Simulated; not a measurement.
# Geometry relaxation of Sr3Ti2O7 (part 1 of 3)

Sr3Ti2O7 (12 atoms in the cell), computed with DFT PBE+D3(BJ), scalar-relativistic, plane waves, PAW, no spin polarisation.

The structure derives from an entry of the Crystallography Open Database.

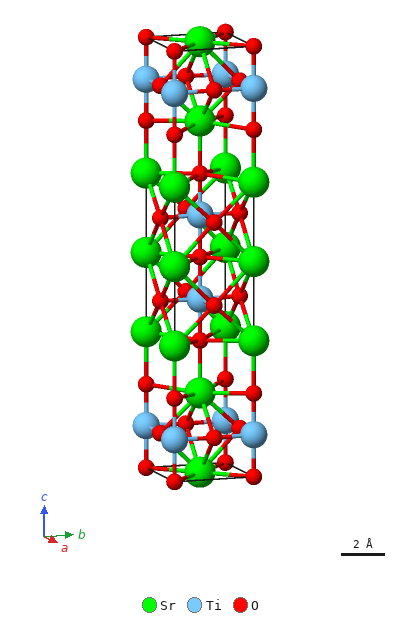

Figure 1. The structure as given in the input (ball-and-stick view of the cell 2 times as large as that of the calculation, set on its symmetry axes, seen slightly off an axis).

Results in brief

- outcome: converged
- space group (tolerance 0.01 Å): I4/mmm (139)
- electrons treated: 96
- free energy: −19626.9222 eV
- Fermi energy: 10.336 eV
- gap on the k-point mesh: 1.95 eV
- pressure: 0.00 GPa
- final volume: 154.83 Å³
- largest force (length of the vector) at the end: under 0.001 eV/Å
- final cell: a = 10.527 Å, b = 10.527 Å, c = 10.527 Å, α = 158.63°, β = 158.63°, γ = 30.40°
- hardware: 4 threads of Intel Xeon @ 2.50GHz (Skylake/Cascade Lake), 189 GiB of memory available, shared host
- wall time: 5.4 min (CPU time 21 min)
- peak memory: 1.1 GiB

The input
```yaml
crystal:
  lattice:
    - [-1.966579823, 1.966579823, 10.2333042536]
    - [1.966579823, -1.966579823, 10.2333042536]
    - [1.966579823, 1.966579823, -10.2333042536]
  atoms:
    - { symbol: Sr, position: [0.5, 0.5, 0.0] }
    - { symbol: Sr, position: [0.3157237617, 0.3157237617, 0.0] }
    - { symbol: Sr, position: [0.6842762383, 0.6842762383, 0.0] }
    - { symbol: Ti, position: [0.0977908491, 0.0977908491, 0.0] }
    - { symbol: Ti, position: [0.9022091509, 0.9022091509, 0.0] }
    - { symbol: O, position: [0.0, 0.0, 0.0] }
    - { symbol: O, position: [0.1937676734, 0.1937676734, 0.0] }
    - { symbol: O, position: [0.8062323266, 0.8062323266, 0.0] }
    - { symbol: O, position: [0.5963551479, 0.0963551479, 0.5] }
    - { symbol: O, position: [0.0963551479, 0.5963551479, 0.5] }
    - { symbol: O, position: [0.4036448521, 0.9036448521, 0.5] }
    - { symbol: O, position: [0.9036448521, 0.4036448521, 0.5] }
basis:
  ecutwfc: 420
kpoints:
  mp_grid: { grid: [10, 10, 10] }
hamiltonian:
  xc: pbe
  dispersion: d3bj
scf:
  occupations: { method: gaussian, width: 0.02 }
output:
  forces: true
  stress: true
  eigenvalues: true
relax:
  adjacent_minimum: "off"
  f_tol: 0.005
  max_steps: 50
  cell: { stress_tol: 0.05 }
```

Launched with:
```bash
dft run input.yaml --threads 4 --pin off --max-ram 10240MiB --backend cpu --events-out ev --progress --plain --runs-dir out
```

The program's output
```
basis.fft_grid_basis auto: the FFT boxes are laid along the combinations [[1, 0, 1], [0, 1, 1], [0, 0, 1]] of the cell's own vectors, 3.933, 3.933 and 10.604 Å long. The dense box has 27×27×72 points. Along the cell's own vectors, as sized, it would have 72×72×72, 7.11 times as many. Of the 16 symmetry operations that the crystal satisfies within crystal.symmetry.tolerance (time reversal apart; of a slab, those that keep its plane) the dense box along the cell's own vectors carries 16, and the one as laid loses 12 of those. basis.fft_grid_basis: typed keeps the cell's own vectors: state it where this run's energies or levels are differenced outside the engine with another run's, or held beside a run that keeps those vectors.
Engine: dft, x86_64-unknown-linux-gnu
Pseudopotentials: kind: paw
Pseudopotential: Sr, paw, valence charge 10, recommended cutoff 420 eV (normal), Sr.paw
Pseudopotential: Ti, paw, valence charge 12, recommended cutoff 420 eV (normal), Ti.paw
Pseudopotential: O, paw, valence charge 6, recommended cutoff 420 eV (normal), O.paw
Functional definition: PBE
  parameter kappa = 0.804
  parameter beta = 0.06672455060314922
  exchange = pbe_x(kappa = kappa, mu = beta*pi^2/3)
  correlation = pbe_c(beta = beta)
Crystal: 12 atoms, lattice volume = 158.307 Å³
Basis set: ecut = 420 eV, 3079 PW (Γ), FFT grids on a1+a3, a2+a3, a3, exchange–correlation on 54×54×144 points (8 copies of the dense FFT grid, shifted against one another)
Bands: 60, of which v1, the nominal top of the filled ones, is band 48 counted from 1 (47 counted from 0)
Symmetry: 16 space group operations
Space group: I4/mmm (ITA 139), of the structure as read, at distance tolerance 5.4e-5 Å
k-points: 102 of 1000
Non-local potential: Sr, projectors of the file, l = 0: 3, l = 1: 2, l = 2: 2
Non-local potential: Ti, projectors of the file, l = 0: 3, l = 1: 2, l = 2: 3, l = 3: 1
Non-local potential: O, projectors of the file, l = 0: 2, l = 1: 2, l = 2: 1
PAW form: soft (Blöchl's): semilocal exchange-correlation on the pseudo side does not see the compensation charge
PAW one-centre angular grid: Sr, 110 points (default); XC on 64 Gauss nodes
PAW one-centre angular grid: Ti, 590 points (default); XC on 64 Gauss nodes
PAW one-centre angular grid: O, 110 points (default); XC on 64 Gauss nodes
Initial density: superposition of atomic densities (neutral atoms: chi_scale 0, normalization atom), corrected by the library's trained network
Initial wavefunctions: pseudopotential atomic-orbital guess
Functional: x = pbe(κ = 0.804, μ = 0.2195149727645171), c = pbe(β = 0.06672455060314922)
SCF iter   1: F=—  HF=-19626.885994 eV  |F-HF|=—  |Δ(HF+E_count)|=         —  Δρ=1.74e-3  dr2=4.28e-3  ethr=1.77e-3  ⟨swp⟩=8.7  Hψ=29393  notcnv=0  defer=7
preconditioner: auto → Resta (q_TF=auto, 2.510 Å⁻¹)  ε∞=5.1  [insulator: Δε(μ)=1.907 eV  Ē_g=12.579 eV  σ=0.020 eV  W_gap=1.00  n_scr=44 (ndim 8)  ℏωp=25.4 eV  f_vac=0.017  D(μ)=0.00/eV (n_scr^D=0)  ε∞_Penn≈5.1]
SCF iter   2: F=—  HF=-19626.887674 eV  |F-HF|=—  |Δ(HF+E_count)|=   1.68e-3  Δρ=1.02e-3  dr2=1.19e-3  ethr=4.46e-6  ⟨swp⟩=3.0  Hψ=13582  notcnv=0  defer=593
SCF iter   3: F=—  HF=-19626.887761 eV  |F-HF|=—  |Δ(HF+E_count)|=   8.77e-5  Δρ=5.19e-4  dr2=1.39e-4  ethr=1.23e-6  ⟨swp⟩=2.0  Hψ=8290  notcnv=0  defer=593
SCF iter   4: F=—  HF=-19626.887950 eV  |F-HF|=—  |Δ(HF+E_count)|=   1.88e-4  Δρ=1.90e-4  dr2=3.28e-5  ethr=1.45e-7  ⟨swp⟩=2.0  Hψ=9253  notcnv=0  defer=593
SCF iter   5: F=—  HF=-19626.887719 eV  |F-HF|=—  |Δ(HF+E_count)|=   2.31e-4  Δρ=5.12e-5  dr2=5.85e-6  ethr=3.41e-8  ⟨swp⟩=2.0  Hψ=9496  notcnv=0  defer=593
SCF iter   6: F=—  HF=-19626.887722 eV  |F-HF|=—  |Δ(HF+E_count)|=   2.77e-6  Δρ=3.58e-5  dr2=2.30e-6  ethr=6.09e-9  ⟨swp⟩=2.0  Hψ=8834  notcnv=0  defer=593
SCF iter   7: F=—  HF=-19626.887723 eV  |F-HF|=—  |Δ(HF+E_count)|=   7.37e-7  Δρ=1.06e-5  dr2=1.99e-7  ethr=2.40e-9  ⟨swp⟩=2.0  Hψ=8863  notcnv=0  defer=593
SCF iter   8: F=-19626.887723 eV  HF=-19626.887723 eV  |F-HF|=1.23e-8  |Δ(HF+E_count)|=   2.42e-7  Δρ=5.33e-6  dr2=4.02e-8  ethr=1.04e-10  ⟨swp⟩=12.4  Hψ=29059  notcnv=0
SCF 1 converged in 8 iterations: F = -19626.887723 eV  dr2 = 4.02e-8
  greatest PAW one-centre occupation: 0.999 electrons in one spin orbital (limit 2), on the Ti atom at site 4 (counted from 0), in its partial waves of l = 0
relax step   1: F+E_penalty+E_count = -19626.88772280 eV  Δ(F+E_penalty+E_count) = +0.000e0 eV  max|allowed force component| = 2.695e-2 eV/Å  Δτ_max = 0.0000 Å  P = -3.115 GPa  Ω = 158.307 Å³  (8 SCF iters, dr2 threshold 1.00e-7 eV, accepted)
Crystal: 12 atoms, lattice volume = 154.058 Å³
Basis set: ecut = 420 eV, 3053 PW (Γ), FFT grids on a1+a3, a2+a3, a3, exchange–correlation on 54×54×144 points (8 copies of the dense FFT grid, shifted against one another)
Initial density: handed on by an earlier stage of this run
Initial wavefunctions: those handed on with the density
iter 1 solved again at ethr=1.71e-5 eV; its pass at ethr=3.10e-3 eV (dr2=1.64e-2 eV) is discarded
SCF iter   1: F=—  HF=-19626.921072 eV  |F-HF|=—  |Δ(HF+E_count)|=         —  Δρ=3.80e-3  dr2=1.76e-2  ethr=1.71e-5  ⟨swp⟩=4.1  Hψ=30944  notcnv=0  defer=2
preconditioner: auto → Resta (q_TF=auto, 2.521 Å⁻¹)  ε∞=5.1  [insulator: Δε(μ)=1.916 eV  Ē_g=12.734 eV  σ=0.020 eV  W_gap=1.00  n_scr=44 (ndim 8)  ℏωp=25.7 eV  f_vac=0.015  D(μ)=0.00/eV (n_scr^D=0)  ε∞_Penn≈5.1]
SCF iter   2: F=—  HF=-19626.918082 eV  |F-HF|=—  |Δ(HF+E_count)|=   2.99e-3  Δρ=1.88e-3  dr2=4.49e-3  ethr=1.71e-5  ⟨swp⟩=3.0  Hψ=10438  notcnv=0
SCF iter   3: F=—  HF=-19626.917547 eV  |F-HF|=—  |Δ(HF+E_count)|=   5.36e-4  Δρ=1.00e-3  dr2=1.54e-3  ethr=4.68e-6  ⟨swp⟩=2.6  Hψ=9540  notcnv=0
SCF iter   4: F=—  HF=-19626.917388 eV  |F-HF|=—  |Δ(HF+E_count)|=   1.58e-4  Δρ=2.86e-4  dr2=1.20e-4  ethr=1.60e-6  ⟨swp⟩=2.1  Hψ=9195  notcnv=0
SCF iter   5: F=—  HF=-19626.917138 eV  |F-HF|=—  |Δ(HF+E_count)|=   2.51e-4  Δρ=1.70e-4  dr2=3.81e-5  ethr=1.25e-7  ⟨swp⟩=2.1  Hψ=9347  notcnv=0
SCF iter   6: F=—  HF=-19626.917143 eV  |F-HF|=—  |Δ(HF+E_count)|=   5.69e-6  Δρ=4.68e-5  dr2=3.93e-6  ethr=3.97e-8  ⟨swp⟩=2.0  Hψ=9452  notcnv=0
SCF iter   7: F=-19626.917146 eV  HF=-19626.917145 eV  |F-HF|=3.49e-7  |Δ(HF+E_count)|=   2.04e-6  Δρ=2.06e-5  dr2=7.96e-7  ethr=1.25e-9  ⟨swp⟩=9.1  Hψ=28302  notcnv=0
SCF 2 converged in 7 iterations: F = -19626.917146 eV  dr2 = 7.96e-7
relax step   2: F+E_penalty+E_count = -19626.91714569 eV  Δ(F+E_penalty+E_count) = -2.942e-2 eV  max|allowed force component| = 2.996e-1 eV/Å  Δτ_max = 0.0361 Å  P = +0.718 GPa  Ω = 154.058 Å³  energy of the carried Pulay correction = +1.383e-2 eV  (7 SCF iters, dr2 threshold 1.20e-6 eV, accepted)
Crystal: 12 atoms, lattice volume = 154.884 Å³
iter 1 solved again at ethr=2.00e-5 eV; its pass at ethr=3.10e-3 eV (dr2=1.92e-2 eV) is discarded
SCF iter   1: F=—  HF=-19626.936655 eV  |F-HF|=—  |Δ(HF+E_count)|=         —  Δρ=2.95e-3  dr2=2.12e-2  ethr=2.00e-5  ⟨swp⟩=3.9  Hψ=28380  notcnv=0  defer=5
preconditioner: auto → Resta (q_TF=auto, 2.519 Å⁻¹)  ε∞=5.1  [insulator: Δε(μ)=1.978 eV  Ē_g=12.709 eV  σ=0.020 eV  W_gap=1.00  n_scr=44 (ndim 8)  ℏωp=25.7 eV  f_vac=0.016  D(μ)=0.00/eV (n_scr^D=0)  ε∞_Penn≈5.1]
SCF iter   2: F=—  HF=-19626.932423 eV  |F-HF|=—  |Δ(HF+E_count)|=   4.23e-3  Δρ=1.55e-3  dr2=3.77e-3  ethr=2.00e-5  ⟨swp⟩=3.2  Hψ=10629  notcnv=0  defer=1
SCF iter   3: F=—  HF=-19626.931591 eV  |F-HF|=—  |Δ(HF+E_count)|=   8.31e-4  Δρ=7.80e-4  dr2=1.35e-3  ethr=3.93e-6  ⟨swp⟩=2.0  Hψ=10481  notcnv=0  defer=8
SCF iter   4: F=—  HF=-19626.931328 eV  |F-HF|=—  |Δ(HF+E_count)|=   2.63e-4  Δρ=2.24e-4  dr2=8.33e-5  ethr=1.40e-6  ⟨swp⟩=2.0  Hψ=8941  notcnv=0  defer=8
SCF iter   5: F=—  HF=-19626.931024 eV  |F-HF|=—  |Δ(HF+E_count)|=   3.04e-4  Δρ=2.03e-4  dr2=5.91e-5  ethr=8.68e-8  ⟨swp⟩=2.1  Hψ=9851  notcnv=0  defer=8
SCF iter   6: F=—  HF=-19626.931013 eV  |F-HF|=—  |Δ(HF+E_count)|=   1.05e-5  Δρ=4.01e-5  dr2=1.79e-6  ethr=6.15e-8  ⟨swp⟩=2.0  Hψ=8399  notcnv=0  defer=8
SCF iter   7: F=-19626.931014 eV  HF=-19626.931014 eV  |F-HF|=5.17e-7  |Δ(HF+E_count)|=   9.37e-7  Δρ=2.36e-5  dr2=8.83e-7  ethr=1.25e-9  ⟨swp⟩=9.0  Hψ=27706  notcnv=0
SCF 3 converged in 7 iterations: F = -19626.931014 eV  dr2 = 8.83e-7
relax step   3: F+E_penalty+E_count = -19626.93101367 eV  Δ(F+E_penalty+E_count) = -1.387e-2 eV  max|allowed force component| = 8.517e-2 eV/Å  Δτ_max = 0.0273 Å  P = +0.104 GPa  Ω = 154.884 Å³  energy of the carried Pulay correction = +1.111e-2 eV  (7 SCF iters, dr2 threshold 1.20e-6 eV, accepted)
Crystal: 12 atoms, lattice volume = 155.024 Å³
iter 1 solved again at ethr=4.99e-7 eV; its pass at ethr=3.10e-3 eV (dr2=4.79e-4 eV) is discarded
SCF iter   1: F=—  HF=-19626.931728 eV  |F-HF|=—  |Δ(HF+E_count)|=         —  Δρ=4.90e-4  dr2=5.42e-4  ethr=4.99e-7  ⟨swp⟩=3.7  Hψ=25415  notcnv=0  defer=2
preconditioner: auto → Resta (q_TF=auto, 2.519 Å⁻¹)  ε∞=5.1  [insulator: Δε(μ)=1.944 eV  Ē_g=12.702 eV  σ=0.020 eV  W_gap=1.00  n_scr=44 (ndim 8)  ℏωp=25.7 eV  f_vac=0.016  D(μ)=0.00/eV (n_scr^D=0)  ε∞_Penn≈5.1]
SCF iter   2: F=—  HF=-19626.931640 eV  |F-HF|=—  |Δ(HF+E_count)|=   8.80e-5  Δρ=2.56e-4  dr2=9.51e-5  ethr=4.99e-7  ⟨swp⟩=2.0  Hψ=9060  notcnv=0
SCF iter   3: F=—  HF=-19626.931328 eV  |F-HF|=—  |Δ(HF+E_count)|=   3.12e-4  Δρ=1.20e-4  dr2=3.01e-5  ethr=9.91e-8  ⟨swp⟩=2.0  Hψ=9362  notcnv=0
SCF iter   4: F=—  HF=-19626.931323 eV  |F-HF|=—  |Δ(HF+E_count)|=   4.90e-6  Δρ=3.87e-5  dr2=2.03e-6  ethr=3.13e-8  ⟨swp⟩=2.0  Hψ=9009  notcnv=0
SCF iter   5: F=—  HF=-19626.931324 eV  |F-HF|=—  |Δ(HF+E_count)|=   5.44e-8  Δρ=2.02e-5  dr2=5.09e-7  ethr=4.72e-10  ⟨swp⟩=9.5  Hψ=29445  notcnv=0
SCF iter   6: F=-19626.931324 eV  HF=-19626.931324 eV  |F-HF|=1.57e-8  |Δ(HF+E_count)|=   8.49e-8  Δρ=6.96e-6  dr2=6.20e-8  ethr=4.72e-10  ⟨swp⟩=5.0  Hψ=21344  notcnv=0
SCF 4 converged in 6 iterations: F = -19626.931324 eV  dr2 = 6.20e-8
relax step   4: F+E_penalty+E_count = -19626.93132362 eV  Δ(F+E_penalty+E_count) = -3.099e-4 eV  max|allowed force component| = 4.631e-2 eV/Å  Δτ_max = 0.0049 Å  P = -0.060 GPa  Ω = 155.024 Å³  energy of the carried Pulay correction = +1.065e-2 eV  (6 SCF iters, dr2 threshold 4.53e-7 eV, accepted)
Crystal: 12 atoms, lattice volume = 154.969 Å³
iter 1 solved again at ethr=9.53e-8 eV; its pass at ethr=3.10e-3 eV (dr2=9.15e-5 eV) is discarded
SCF iter   1: F=—  HF=-19626.932020 eV  |F-HF|=—  |Δ(HF+E_count)|=         —  Δρ=2.49e-4  dr2=9.49e-5  ethr=9.53e-8  ⟨swp⟩=2.0  Hψ=25832  notcnv=0
preconditioner: auto → Resta (q_TF=auto, 2.519 Å⁻¹)  ε∞=5.1  [insulator: Δε(μ)=1.954 eV  Ē_g=12.706 eV  σ=0.020 eV  W_gap=1.00  n_scr=44 (ndim 8)  ℏωp=25.7 eV  f_vac=0.016  D(μ)=0.00/eV (n_scr^D=0)  ε∞_Penn≈5.1]
SCF iter   2: F=—  HF=-19626.931717 eV  |F-HF|=—  |Δ(HF+E_count)|=   3.02e-4  Δρ=1.33e-4  dr2=2.57e-5  ethr=9.53e-8  ⟨swp⟩=2.2  Hψ=8573  notcnv=0
SCF iter   3: F=—  HF=-19626.931716 eV  |F-HF|=—  |Δ(HF+E_count)|=   8.81e-7  Δρ=1.05e-4  dr2=1.68e-5  ethr=2.67e-8  ⟨swp⟩=2.7  Hψ=10533  notcnv=0
SCF iter   4: F=—  HF=-19626.931714 eV  |F-HF|=—  |Δ(HF+E_count)|=   2.82e-6  Δρ=1.94e-5  dr2=5.27e-7  ethr=1.75e-8  ⟨swp⟩=2.2  Hψ=8489  notcnv=0
SCF iter   5: F=-19626.931714 eV  HF=-19626.931714 eV  |F-HF|=4.37e-8  |Δ(HF+E_count)|=   1.07e-7  Δρ=8.63e-6  dr2=9.11e-8  ethr=1.40e-10  ⟨swp⟩=8.7  Hψ=27662  notcnv=0
SCF 5 converged in 5 iterations: F = -19626.931714 eV  dr2 = 9.11e-8
relax step   5: F+E_penalty+E_count = -19626.93171359 eV  Δ(F+E_penalty+E_count) = -3.900e-4 eV  max|allowed force component| = 1.629e-2 eV/Å  Δτ_max = 0.0024 Å  P = -0.001 GPa  Ω = 154.969 Å³  energy of the carried Pulay correction = +1.083e-2 eV  (5 SCF iters, dr2 threshold 1.34e-7 eV, accepted)
Crystal: 12 atoms, lattice volume = 154.949 Å³
iter 1 solved again at ethr=9.38e-8 eV; its pass at ethr=3.10e-3 eV (dr2=9.00e-5 eV) is discarded
```
